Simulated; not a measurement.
# Cl₃HSeTi: inputs that go wrong

3 inputs were typed for Cl₃HSeTi. Each is run as it stands; the log then has to tell whether the result can be used.

The runs use an electronic-structure code, Gaussian basis; the settings change from run to run.

**1. The molecule**

The geometry comes from an earlier relaxation with PBE0-D4 in a triple-zeta def2 set; it is a stationary point.

SMILES `[Cl][Ti]([Cl])([Cl])[SeH]`, 6 atoms, charge 0, spin multiplicity 1.

Atoms are counted from 1 here; the program's logs count them from 0.

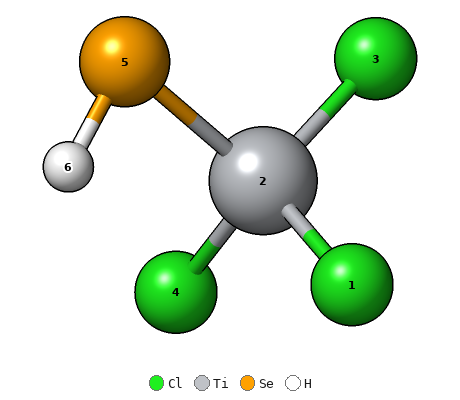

The geometry (chlorine green, titanium light grey, selenium orange, hydrogen white); atoms are numbered from 1 in the order of the file.

**2. Try 1**

in.yaml reads:

```yaml
crystal:
  periodic: [false, false, false]
  atoms:
    - {symbol: Cl, position_ang: [-1.015655, -1.257654, 1.598620]}
    - {symbol: Ti, position_ang: [0.258862, -0.455098, 0.034670]}
    - {symbol: Cl, position_ang: [2.353047, -0.858389, 0.383273]}
    - {symbol: Cl, position_ang: [-0.417589, -1.185031, -1.895196]}
    - {symbol: Se, position_ang: [0.135835, 1.931754, 0.062970]}
    - {symbol: H, position_ang: [-1.314489, 1.824429, -0.184348]}
basis:
  gaussian: {orbitals: def2-mTZVP}
magnetization: {spin_polarized: true, initial_magnetization: 0}
hamiltonian: {xc: {name: HF}}
correlation: {method: mp2, frozen_orbitals: {Cl: 9}}
scf: {lower_state_search: off}
output: {forces: true}
```

Run with:

```bash
dft run in.yaml --threads 4 --pin off --events-out ev --progress --plain --max-ram 11315MiB
```

The program printed:

```text
Functional definition: HF
  name "HF"
  cite "Fock, Z. Phys. 61, 126 (1930) doi:10.1007/BF01340294"
  parent pbe
  exchange = exact_x
  correlation = 0
these checks for a lower state are left out or cut short: starts, cluster_reference, orbital_swaps, neighbouring_geometries, increment
Error: "frozen_orbitals" has no count for Ti
```

Run time: 0.05 s. Hardware: 4 threads of Arm Neoverse V1, shared host.

What is wrong: Refused before any calculation. Frozen orbitals are typed for one element alone, and the program wants a count for each. Cure: leave frozen_orbitals out, or give every element a count that its core really has.

**3. Try 2**

in.yaml reads:

```yaml
crystal:
  periodic: [true, true, true]
  atoms:
    - {symbol: Cl, position_ang: [-1.099575, -1.249991, 1.617036]}
    - {symbol: Ti, position_ang: [0.305937, -0.244896, -0.127037]}
    - {symbol: Cl, position_ang: [2.512699, -0.992657, 0.396307]}
    - {symbol: Cl, position_ang: [-0.432397, -1.039274, -1.859639]}
    - {symbol: Se, position_ang: [0.217451, 1.854090, 0.146229]}
    - {symbol: H, position_ang: [-1.307280, 1.837469, -0.175088]}
basis:
  gaussian: {orbitals: aug-cc-pVDZ, final_grid: {core_spheres: 5, valence_spheres: 4, degree: 11}}
hamiltonian: {xc: {name: revPBE}, dispersion: d3bj}
scf: {lower_state_search: full}
output: {forces: true}
```

Same command.

The program printed:

```text
Error: YAML parse error: error: line 2 column 3: crystal: missing field `lattice` (a structure is typed as `lattice` and `atoms`, a molecule's as `atoms` in Å alone, or read from a run's directory, `checkpoint`)
 --> <input>:2:3
  |
1 | crystal:
2 |   periodic: [true, true, true]
  |   ^ crystal: missing field `lattice` (a structure is typed as `lattice` and `atoms`, a molecule's as `atoms` in Å alone, or read from a run's directory, `checkpoint`)
3 |   atoms:
4 |     - {symbol: Cl, position_ang: [-1.099575, -1.249991, 1.617036]}
  |
```

Wall time 0.05 s (4 threads of Arm Neoverse V1, shared host).

What is wrong: Refused before any calculation. The molecule is marked periodic without a cell. Its coordinates are also moved off the relaxed structure (shortest distance 1.56 Å, against 1.48 Å), and have to be restored too. Cure: set periodic to false, or give a lattice.

**4. Try 3**

in.yaml reads:

```yaml
crystal:
  periodic: [false, false, false]
  atoms:
    - {symbol: Cl, position_ang: [-0.976615, -1.214307, 1.656966]}
    - {symbol: Ti, position_ang: [0.199392, -0.480039, 0.089655]}
    - {symbol: Cl, position_ang: [2.417076, -0.870171, 0.381779]}
    - {symbol: Cl, position_ang: [-0.429827, -1.198825, -1.931120]}
    - {symbol: Se, position_ang: [0.185713, 2.166404, 0.132613]}
    - {symbol: H, position_ang: [-1.116594, 1.916430, -0.163921]}
basis:
  gaussian: {orbitals: def2-TZVPD, fitting: {mean_field: cc-pVTZ-jkfit}}
total_charge: -1
magnetization: {spin_polarized: true, initial_magnetization: 1}
hamiltonian: {xc: {name: wB97X-D}}
```

Same command.

The program printed:

```text
Error: YAML parse error: error: line 14 column 19: hamiltonian.xc: no functional is named "wB97X-D"; the names, which are not case-sensitive, are SVWN5, SPW92, PBE, PBE0, PBEsol, revPBE, revPBE0, RPBE, rPW86-PBE, HSE06, wPBEh, LC-wPBE, HISS, HF, BLYP, B3LYP, B3LYP5, BHLYP, CAM-B3LYP, r2SCAN, r2SCANh, r2SCAN0, r2SCAN50, B97, wB97, wB97X, wB97X-V, B97M-V, wB97M-V, B2PLYP, B2GP-PLYP, PBE0-DH, PBE-QIDH
  --> <input>:14:19
   |
12 | total_charge: -1
13 | magnetization: {spin_polarized: true, initial_magnetization: 1}
14 | hamiltonian: {xc: {name: wB97X-D}}
   |                   ^ hamiltonian.xc: no functional is named "wB97X-D"; the names, which are not case-sensitive, are SVWN5, SPW92, PBE, PBE0, PBEsol, revPBE, revPBE0, RPBE, rPW86-PBE, HSE06, wPBEh, LC-wPBE, HISS, HF, BLYP, B3LYP, B3LYP5, BHLYP, CAM-B3LYP, r2SCAN, r2SCANh, r2SCAN0, r2SCAN50, B97, wB97, wB97X, wB97X-V, B97M-V, wB97M-V, B2PLYP, B2GP-PLYP, PBE0-DH, PBE-QIDH
```

Run time: 0.05 s. Hardware: 4 threads of Arm Neoverse V1, shared host.

What is wrong: The program refused the input. The method's name isn't one that the program takes here. It also asks for charge -1 and multiplicity 2, another species or state than the molecule above. Its coordinates are also moved off the relaxed structure (shortest distance 1.36 Å, against 1.48 Å), and have to be restored too. Fix: name a functional that the program knows, and set charge and spin to those of the species named.

**5. How the tries ended**

| try | level | ended | cause | time |
| --- | --- | --- | --- | --- |
| 1 | MP2/def2-mTZVP | refused | frozen orbitals are typed for one element alone, and the program wants a count for each | 0.05 s |
| 2 | revPBE/aug-cc-pVDZ | refused | the molecule is marked periodic without a cell | 0.05 s |
| 3 | wB97X-D/def2-TZVPD | refused | the method's name isn't one that the program takes here | 0.05 s |

In words: 3 refused. A refusal costs next to no computing time.
